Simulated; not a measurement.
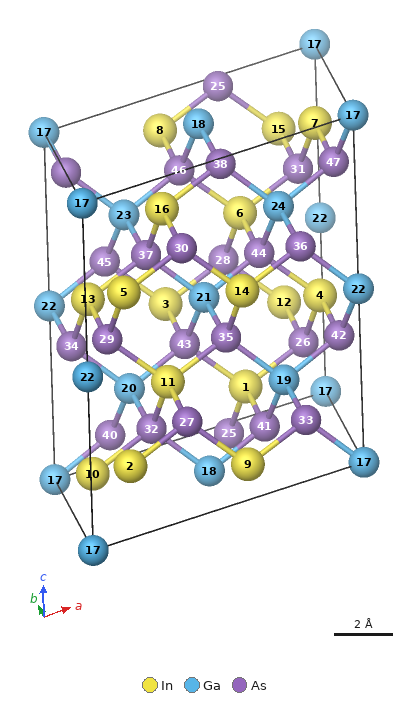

*The starting structure (ball-and-stick view of the cell of the calculation, seen at an oblique angle; atoms are numbered from 1 in the order of the input). An atom can appear more than once, as a periodic image.*

# Geometry relaxation of In$_{16}$Ga$_{8}$As$_{23}$ (part 1 of 3)

- system: In$_{16}$Ga$_{8}$As$_{23}$ (defect cell, 47 atoms in the cell)
- method: DFT PBE, scalar-relativistic, plane waves, PAW, spin-polarised

The structure derives from a Materials Project entry. Figures and captions count atoms from 1; the log counts them from 0 in places.

**Output**
```
settings of this run that can trade accuracy for cost: output.eigenvalues: false. Do not mix this run's numbers with those of runs without the same settings; the input reference describes each key
Engine: dft, aarch64-unknown-linux-gnu
Pseudopotentials: kind: paw
Pseudopotential: In, paw, valence charge 13, recommended cutoff 420 eV (normal), In.paw
Pseudopotential: Ga, paw, valence charge 13, recommended cutoff 420 eV (normal), Ga.paw
Pseudopotential: As, paw, valence charge 15, recommended cutoff 420 eV (normal), As.paw
Functional definition: PBE
  parameter kappa = 0.804
  parameter beta = 0.06672455060314922
  exchange = pbe_x(kappa = kappa, mu = beta*pi^2/3)
  correlation = pbe_c(beta = beta)
Crystal: 47 atoms, lattice volume = 1327.955 Å³
Basis set: ecut = 420 eV, 25897 PW (Γ), exchange–correlation on 160×160×162 points (8 copies of the dense FFT grid, shifted against one another)
Bands: 396, of which v1, the nominal top of the filled ones, is band 329 counted from 1 (328 counted from 0)
Symmetry: 1 space group operations
Space group: P1 (ITA 1), of the structure as read, at distance tolerance 1.1e-4 Å
Magnetic group: BNS 1.1 (UNI 1), of the structure as read, at distance tolerance 1.1e-4 Å
k-points: 1
Non-local potential: In, projectors of the file, l = 0: 2, l = 1: 2, l = 2: 2, l = 3: 2
Non-local potential: Ga, projectors of the file, l = 0: 2, l = 1: 2, l = 2: 3, l = 3: 1
Non-local potential: As, projectors of the file, l = 0: 2, l = 1: 2, l = 2: 3, l = 3: 1
PAW form: soft (Blöchl's): semilocal exchange-correlation on the pseudo side does not see the compensation charge
PAW one-centre angular grid: In, 590 points (default); XC on 64 Gauss nodes
PAW one-centre angular grid: Ga, 590 points (default); XC on 64 Gauss nodes
PAW one-centre angular grid: As, 590 points (default); XC on 64 Gauss nodes
Initial density: superposition of atomic densities (chi_scale 0.1, normalization cell)
Starting moments: Σ|m| = 2 μB on 4 of 47 sites
Initial wavefunctions: pseudopotential atomic-orbital guess
Functional: x = pbe(κ = 0.804, μ = 0.2195149727645171), c = pbe(β = 0.06672455060314922)
SCF iter   1: F=—  HF=-231535.290439 eV  |F-HF|=—  |Δ(HF+E_count)|=         —  Δρ=1.76e-2 (↑1.76e-2 ↓1.67e-2)  dr2=2.36e1  dr2_m=5.68e-1  M=0.334 μB ∫|m|=0.427 μB  β_m=0.30  ethr=3.10e-3  ⟨swp⟩=6.0  Hψ=3026  notcnv=0
preconditioner: auto → Kerker (q_TF=auto, 2.426 Å⁻¹)  [metal: Δε(μ)=0.031 eV  Ē_g=13.402 eV  σ=0.050 eV  W_gap=0.33  n_scr=332 (ndim 8)  ℏωp=21.1 eV  f_vac=0.023  D(μ)=20.55/eV (n_scr^D=100)]
spin=Collinear: Kerker preconditioning applied to the charge; magnetization (m = ρ↑ − ρ↓) channel mixes plain (no charge-response kernel on spin).
SCF iter   2: F=—  HF=-231532.664889 eV  |F-HF|=—  |Δ(HF+E_count)|=    2.63e0  Δρ=1.34e-2 (↑1.34e-2 ↓1.29e-2)  dr2=1.40e1  dr2_m=2.84e-1  M=0.326 μB ∫|m|=0.409 μB  β_m=0.30  ethr=3.10e-3  ⟨swp⟩=1.5  Hψ=914  notcnv=0  defer=68
SCF iter   3: F=—  HF=-231529.821991 eV  |F-HF|=—  |Δ(HF+E_count)|=    2.84e0  Δρ=5.26e-3 (↑4.36e-3 ↓5.26e-3)  dr2=9.02e-1  dr2_m=1.42e-1  M=0.303 μB ∫|m|=0.387 μB  β_m=0.30  ethr=2.13e-3  ⟨swp⟩=3.0  Hψ=872  notcnv=0  defer=122
SCF iter   4: F=—  HF=-231529.629063 eV  |F-HF|=—  |Δ(HF+E_count)|=   1.93e-1  Δρ=3.05e-3 (↑3.05e-3 ↓3.05e-3)  dr2=3.21e-1  dr2_m=7.12e-2  M=0.298 μB ∫|m|=0.373 μB  β_m=0.30  ethr=1.37e-4  ⟨swp⟩=2.0  Hψ=1580  notcnv=0  defer=124
SCF iter   5: F=—  HF=-231529.687253 eV  |F-HF|=—  |Δ(HF+E_count)|=   5.82e-2  Δρ=2.43e-3 (↑2.43e-3 ↓2.00e-3)  dr2=1.23e-1  dr2_m=3.56e-2  M=0.293 μB ∫|m|=0.362 μB  β_m=0.30  ethr=4.88e-5  ⟨swp⟩=2.0  Hψ=1026  notcnv=0  defer=124
SCF iter   6: F=—  HF=-231529.716027 eV  |F-HF|=—  |Δ(HF+E_count)|=   2.88e-2  Δρ=1.56e-3 (↑1.56e-3 ↓1.30e-3)  dr2=3.57e-2  dr2_m=1.78e-2  M=0.289 μB ∫|m|=0.354 μB  β_m=0.30  ethr=1.88e-5  ⟨swp⟩=2.0  Hψ=1328  notcnv=0  defer=124
SCF iter   7: F=—  HF=-231529.724724 eV  |F-HF|=—  |Δ(HF+E_count)|=   8.70e-3  Δρ=1.01e-3 (↑9.05e-4 ↓1.01e-3)  dr2=8.42e-3  dr2_m=8.93e-3  M=0.286 μB ∫|m|=0.347 μB  β_m=0.30  ethr=5.44e-6  ⟨swp⟩=2.0  Hψ=1096  notcnv=0  defer=124
Mixer restart at iter 7: flushing history
spin-set hold released at iteration 7 (site moments contracting): the magnetisation degrees of freedom join the quasi-Newton model from the next iteration; the mixer history was flushed
SCF iter   8: F=—  HF=-231529.726678 eV  |F-HF|=—  |Δ(HF+E_count)|=   1.95e-3  Δρ=7.24e-4 (↑6.43e-4 ↓7.24e-4)  dr2=6.15e-3  dr2_m=4.47e-3  M=0.285 μB ∫|m|=0.344 μB  β_m=0.62  ethr=1.28e-6  ⟨swp⟩=1.0  Hψ=792  notcnv=0  defer=124
SCF iter   9: F=—  HF=-231529.730674 eV  |F-HF|=—  |Δ(HF+E_count)|=   4.00e-3  Δρ=1.04e-4 (↑9.89e-5 ↓1.04e-4)  dr2=1.88e-3  dr2_m=1.92e-5  M=0.284 μB ∫|m|=0.337 μB  β_m=0.62  ethr=9.36e-7  ⟨swp⟩=2.0  Hψ=854  notcnv=0  defer=124
SCF iter  10: F=—  HF=-231529.731053 eV  |F-HF|=—  |Δ(HF+E_count)|=   3.79e-4  Δρ=6.63e-5 (↑6.51e-5 ↓6.63e-5)  dr2=1.13e-3  dr2_m=7.42e-6  M=0.285 μB ∫|m|=0.337 μB  β_m=0.81  ethr=2.86e-7  ⟨swp⟩=2.0  Hψ=1297  notcnv=0  defer=124
SCF iter  11: F=—  HF=-231529.731354 eV  |F-HF|=—  |Δ(HF+E_count)|=   3.01e-4  Δρ=3.69e-5 (↑3.66e-5 ↓3.69e-5)  dr2=1.79e-4  dr2_m=2.62e-7  M=0.287 μB ∫|m|=0.340 μB  β_m=0.73  ethr=1.72e-7  ⟨swp⟩=2.0  Hψ=1096  notcnv=0  defer=124
SCF iter  12: F=-231529.731291 eV  HF=-231529.731317 eV  |F-HF|=2.63e-5  |Δ(HF+E_count)|=   3.68e-5  Δρ=1.77e-5 (↑1.68e-5 ↓1.77e-5)  dr2=4.79e-5  dr2_m=2.46e-7  M=0.288 μB ∫|m|=0.341 μB  ethr=9.51e-9  ⟨swp⟩=2.0  Hψ=2106  notcnv=0
SCF 1 converged in 12 iterations: F = -231529.731291 eV  dr2 = 4.79e-5
  greatest PAW one-centre occupation: 0.999 electrons in one spin orbital (limit 2), on the As atom at site 38 (counted from 0), in its partial waves of l = 2
relax step   1: F+E_penalty+E_count = -231529.73129066 eV  Δ(F+E_penalty+E_count) = +0.000e0 eV  max|allowed force component| = 3.515e-1 eV/Å  Δτ_max = 0.0000 Å  (12 SCF iters, dr2 threshold 6.25e-5 eV, accepted)
Initial density: handed on by an earlier stage of this run
Starting moments: Σ|m| = 2 μB on 4 of 47 sites; this step starts from the density that it was given
Initial wavefunctions: those handed on with the density
iter 1 solved again at ethr=3.47e-5 eV; its pass at ethr=3.10e-3 eV (dr2=2.28e-1 eV) is discarded
SCF iter   1: F=—  HF=-231529.820563 eV  |F-HF|=—  |Δ(HF+E_count)|=         —  Δρ=3.37e-3 (↑2.27e-3 ↓3.37e-3)  dr2=2.29e-1  dr2_m=3.68e-2  M=0.268 μB ∫|m|=0.361 μB  β_m=0.30  ethr=3.47e-5  ⟨swp⟩=1.0  Hψ=2630  notcnv=0  defer=124
preconditioner: auto → Kerker (q_TF=auto, 2.426 Å⁻¹)  [metal: Δε(μ)=0.024 eV  Ē_g=13.778 eV  σ=0.050 eV  W_gap=0.27  n_scr=332 (ndim 8)  ℏωp=21.1 eV  f_vac=0.103  D(μ)=21.29/eV (n_scr^D=104)]
spin=Collinear: Kerker preconditioning applied to the charge; magnetization (m = ρ↑ − ρ↓) channel mixes plain (no charge-response kernel on spin).
SCF iter   2: F=—  HF=-231529.814078 eV  |F-HF|=—  |Δ(HF+E_count)|=   6.48e-3  Δρ=2.41e-3 (↑1.72e-3 ↓2.41e-3)  dr2=1.49e-1  dr2_m=1.90e-2  M=0.264 μB ∫|m|=0.345 μB  β_m=0.65  ethr=3.47e-5  ⟨swp⟩=1.0  Hψ=668  notcnv=0  defer=124
SCF iter   3: F=—  HF=-231529.802011 eV  |F-HF|=—  |Δ(HF+E_count)|=   1.21e-2  Δρ=2.77e-4 (↑2.47e-4 ↓2.77e-4)  dr2=1.75e-2  dr2_m=7.13e-5  M=0.245 μB ∫|m|=0.294 μB  β_m=0.81  ethr=2.27e-5  ⟨swp⟩=2.0  Hψ=1017  notcnv=0  defer=124
SCF iter   4: F=—  HF=-231529.800339 eV  |F-HF|=—  |Δ(HF+E_count)|=   1.67e-3  Δρ=1.45e-4 (↑1.41e-4 ↓1.45e-4)  dr2=5.01e-3  dr2_m=2.35e-5  M=0.228 μB ∫|m|=0.273 μB  β_m=0.75  ethr=2.66e-6  ⟨swp⟩=2.0  Hψ=1320  notcnv=0  defer=124
SCF iter   5: F=—  HF=-231529.799935 eV  |F-HF|=—  |Δ(HF+E_count)|=   4.04e-4  Δρ=9.02e-5 (↑9.02e-5 ↓8.83e-5)  dr2=1.90e-3  dr2_m=5.11e-6  M=0.216 μB ∫|m|=0.259 μB  β_m=0.77  ethr=7.62e-7  ⟨swp⟩=2.0  Hψ=1326  notcnv=0  defer=124
SCF iter   6: F=—  HF=-231529.799766 eV  |F-HF|=—  |Δ(HF+E_count)|=   1.69e-4  Δρ=4.71e-5 (↑4.68e-5 ↓4.71e-5)  dr2=3.62e-4  dr2_m=2.30e-6  M=0.199 μB ∫|m|=0.238 μB  β_m=0.80  ethr=2.89e-7  ⟨swp⟩=2.0  Hψ=1096  notcnv=0  defer=124
SCF iter   7: F=—  HF=-231529.799792 eV  |F-HF|=—  |Δ(HF+E_count)|=   2.61e-5  Δρ=2.73e-5 (↑2.64e-5 ↓2.73e-5)  dr2=9.75e-5  dr2_m=1.18e-6  M=0.186 μB ∫|m|=0.222 μB  β_m=0.73  ethr=5.52e-8  ⟨swp⟩=2.0  Hψ=1320  notcnv=0  defer=124
SCF iter   8: F=—  HF=-231529.799796 eV  |F-HF|=—  |Δ(HF+E_count)|=   4.44e-6  Δρ=1.53e-5 (↑1.53e-5 ↓1.50e-5)  dr2=2.39e-5  dr2_m=7.71e-7  M=0.175 μB ∫|m|=0.209 μB  β_m=0.87  ethr=1.48e-8  ⟨swp⟩=2.0  Hψ=1326  notcnv=0  defer=124
iter 9 did not close the SCF: its close was put off for a magnetic moment that had not settled (scf_convergence_deferred on its scf_iter line)
SCF iter   9: F=-231529.799816 eV  HF=-231529.799815 eV  |F-HF|=1.52e-6  |Δ(HF+E_count)|=   1.84e-5  Δρ=8.02e-6 (↑7.83e-6 ↓8.02e-6)  dr2=3.01e-6  dr2_m=5.70e-7  M=0.160 μB ∫|m|=0.191 μB  β_m=0.93  ethr=1.18e-9  ⟨swp⟩=3.5  Hψ=2117  notcnv=0
iter 10 did not close the SCF: its close was put off for a magnetic moment that had not settled (scf_convergence_deferred on its scf_iter line)
SCF iter  10: F=-231529.799822 eV  HF=-231529.799821 eV  |F-HF|=8.80e-7  |Δ(HF+E_count)|=   6.82e-6  Δρ=6.48e-6 (↑6.48e-6 ↓6.42e-6)  dr2=6.34e-7  dr2_m=4.60e-7  M=0.147 μB ∫|m|=0.175 μB  β_m=0.97  ethr=4.58e-10  ⟨swp⟩=1.0  Hψ=2127  notcnv=0
iter 11 did not close the SCF: its close was put off for a magnetic moment that had not settled (scf_convergence_deferred on its scf_iter line)
SCF iter  11: F=-231529.799826 eV  HF=-231529.799825 eV  |F-HF|=7.68e-7  |Δ(HF+E_count)|=   3.80e-6  Δρ=5.99e-6 (↑5.66e-6 ↓5.99e-6)  dr2=1.99e-7  dr2_m=3.92e-7  M=0.137 μB ∫|m|=0.164 μB  β_m=0.98  ethr=9.66e-11  ⟨swp⟩=1.0  Hψ=2162  notcnv=0
iter 12 did not close the SCF: its close was put off for a magnetic moment that had not settled (scf_convergence_deferred on its scf_iter line)
SCF iter  12: F=-231529.799830 eV  HF=-231529.799829 eV  |F-HF|=8.40e-7  |Δ(HF+E_count)|=   3.80e-6  Δρ=5.34e-6 (↑5.34e-6 ↓5.16e-6)  dr2=8.94e-8  dr2_m=3.22e-7  M=0.126 μB ∫|m|=0.150 μB  β_m=0.99  ethr=3.02e-11  ⟨swp⟩=1.0  Hψ=2312  notcnv=0
iter 13 did not close the SCF: its close was put off for a magnetic moment that had not settled (scf_convergence_deferred on its scf_iter line)
SCF iter  13: F=-231529.799832 eV  HF=-231529.799832 eV  |F-HF|=6.80e-7  |Δ(HF+E_count)|=   2.80e-6  Δρ=4.92e-6 (↑4.68e-6 ↓4.92e-6)  dr2=3.64e-8  dr2_m=2.73e-7  M=0.117 μB ∫|m|=0.140 μB  β_m=1.00  ethr=1.36e-11  ⟨swp⟩=1.0  Hψ=2313  notcnv=0
iter 14 did not close the SCF: its close was put off for a magnetic moment that had not settled (scf_convergence_deferred on its scf_iter line)
SCF iter  14: F=-231529.799836 eV  HF=-231529.799836 eV  |F-HF|=5.07e-7  |Δ(HF+E_count)|=   3.98e-6  Δρ=4.28e-6 (↑4.28e-6 ↓4.03e-6)  dr2=3.38e-8  dr2_m=2.04e-7  M=0.103 μB ∫|m|=0.123 μB  β_m=1.00  ethr=5.54e-12  ⟨swp⟩=1.0  Hψ=2704  notcnv=0
iter 15 did not close the SCF: its close was put off for a magnetic moment that had not settled (scf_convergence_deferred on its scf_iter line)
SCF iter  15: F=-231529.799840 eV  HF=-231529.799840 eV  |F-HF|=3.47e-7  |Δ(HF+E_count)|=   4.16e-6  Δρ=3.41e-6 (↑3.35e-6 ↓3.41e-6)  dr2=4.34e-8  dr2_m=1.36e-7  M=0.085 μB ∫|m|=0.102 μB  β_m=1.00  ethr=5.15e-12  ⟨swp⟩=1.0  Hψ=2961  notcnv=0
SCF iter  16: F=-231529.799846 eV  HF=-231529.799846 eV  |F-HF|=8.53e-8  |Δ(HF+E_count)|=   5.74e-6  Δρ=2.02e-6 (↑2.02e-6 ↓2.00e-6)  dr2=5.58e-8  dr2_m=4.58e-8  M=0.051 μB ∫|m|=0.060 μB  ethr=5.15e-12  ⟨swp⟩=1.0  Hψ=2958  notcnv=0
SCF 2 converged in 16 iterations: F = -231529.799846 eV  dr2 = 5.58e-8
  greatest PAW one-centre occupation: 0.999 electrons in one spin orbital (limit 2), on the As atom at site 31 (counted from 0), in its partial waves of l = 2
relax step   2: F+E_penalty+E_count = -231529.79984570 eV  Δ(F+E_penalty+E_count) = -6.856e-2 eV  max|allowed force component| = 3.274e-1 eV/Å  Δτ_max = 0.1792 Å  (16 SCF iters, dr2 threshold 7.72e-6 eV, accepted)
SCF iter   1: F=—  HF=-231529.906709 eV  |F-HF|=—  |Δ(HF+E_count)|=         —  Δρ=1.11e-3 (↑9.32e-4 ↓1.11e-3)  dr2=3.75e-2  dr2_m=2.08e-3  M=0.050 μB ∫|m|=0.069 μB  β_m=0.30  ethr=5.68e-5  ⟨swp⟩=5.0  Hψ=1570  notcnv=0  defer=124
preconditioner: auto → Kerker (q_TF=auto, 2.426 Å⁻¹)  [metal: Δε(μ)=0.004 eV  Ē_g=13.786 eV  σ=0.050 eV  W_gap=0.05  n_scr=332 (ndim 8)  ℏωp=21.1 eV  f_vac=0.103  D(μ)=22.52/eV (n_scr^D=120)]
spin=Collinear: Kerker preconditioning applied to the charge; magnetization (m = ρ↑ − ρ↓) channel mixes plain (no charge-response kernel on spin).
SCF iter   2: F=—  HF=-231529.904630 eV  |F-HF|=—  |Δ(HF+E_count)|=   2.08e-3  Δρ=8.06e-4 (↑6.96e-4 ↓8.06e-4)  dr2=2.51e-2  dr2_m=1.08e-3  M=0.049 μB ∫|m|=0.066 μB  β_m=0.65  ethr=5.71e-6  ⟨swp⟩=1.0  Hψ=912  notcnv=0  defer=124
SCF iter   3: F=—  HF=-231529.900747 eV  |F-HF|=—  |Δ(HF+E_count)|=   3.88e-3  Δρ=1.15e-4 (↑1.07e-4 ↓1.15e-4)  dr2=3.23e-3  dr2_m=8.97e-6  M=0.046 μB ∫|m|=0.055 μB  β_m=0.80  ethr=3.83e-6  ⟨swp⟩=2.0  Hψ=921  notcnv=0  defer=124
SCF iter   4: F=—  HF=-231529.900801 eV  |F-HF|=—  |Δ(HF+E_count)|=   5.40e-5  Δρ=6.91e-5 (↑6.69e-5 ↓6.91e-5)  dr2=9.24e-4  dr2_m=2.25e-6  M=0.043 μB ∫|m|=0.052 μB  β_m=0.75  ethr=4.91e-7  ⟨swp⟩=2.5  Hψ=1103  notcnv=0  defer=124
SCF iter   5: F=—  HF=-231529.900652 eV  |F-HF|=—  |Δ(HF+E_count)|=   1.49e-4  Δρ=4.04e-5 (↑4.04e-5 ↓4.02e-5)  dr2=3.71e-4  dr2_m=1.78e-7  M=0.042 μB ∫|m|=0.050 μB  β_m=0.75  ethr=1.41e-7  ⟨swp⟩=2.0  Hψ=1282  notcnv=0  defer=124
SCF iter   6: F=—  HF=-231529.900614 eV  |F-HF|=—  |Δ(HF+E_count)|=   3.83e-5  Δρ=2.08e-5 (↑1.95e-5 ↓2.08e-5)  dr2=6.37e-5  dr2_m=4.12e-7  M=0.039 μB ∫|m|=0.047 μB  β_m=0.85  ethr=5.64e-8  ⟨swp⟩=2.0  Hψ=1096  notcnv=0  defer=124
SCF iter   7: F=—  HF=-231529.900625 eV  |F-HF|=—  |Δ(HF+E_count)|=   1.04e-5  Δρ=9.44e-6 (↑9.44e-6 ↓9.13e-6)  dr2=1.33e-5  dr2_m=3.70e-8  M=0.037 μB ∫|m|=0.044 μB  β_m=0.77  ethr=9.70e-9  ⟨swp⟩=2.0  Hψ=1280  notcnv=0  defer=124
SCF iter   8: F=-231529.900624 eV  HF=-231529.900625 eV  |F-HF|=4.05e-7  |Δ(HF+E_count)|=   3.67e-8  Δρ=5.52e-6 (↑5.52e-6 ↓5.50e-6)  dr2=4.91e-6  dr2_m=2.11e-8  M=0.035 μB ∫|m|=0.042 μB  ethr=1.02e-9  ⟨swp⟩=3.0  Hψ=2100  notcnv=0
the starting moments were not kept: the SCF closed with an absolute magnetisation of 4.2e-2 μB, where they sum to 2 μB in size (4 sites). That is at most 0.1 of that sum.
SCF 3 converged in 8 iterations: F = -231529.900624 eV  dr2 = 4.91e-6
relax step   3: F+E_penalty+E_count = -231529.90062416 eV  Δ(F+E_penalty+E_count) = -1.008e-1 eV  max|allowed force component| = 6.347e-2 eV/Å  Δτ_max = 0.0575 Å  (8 SCF iters, dr2 threshold 6.70e-6 eV, accepted)
```

The run behind this (47 atoms in its input) took 74 s on 8 threads of Arm Neoverse V2, with a peak memory of 3 GiB. Launch command: `dft run input.yaml --threads 8 --pin off --max-ram 16384MiB --backend cpu --events-out ev --progress --plain --runs-dir out`. The host was shared with other jobs. The program was a development build.
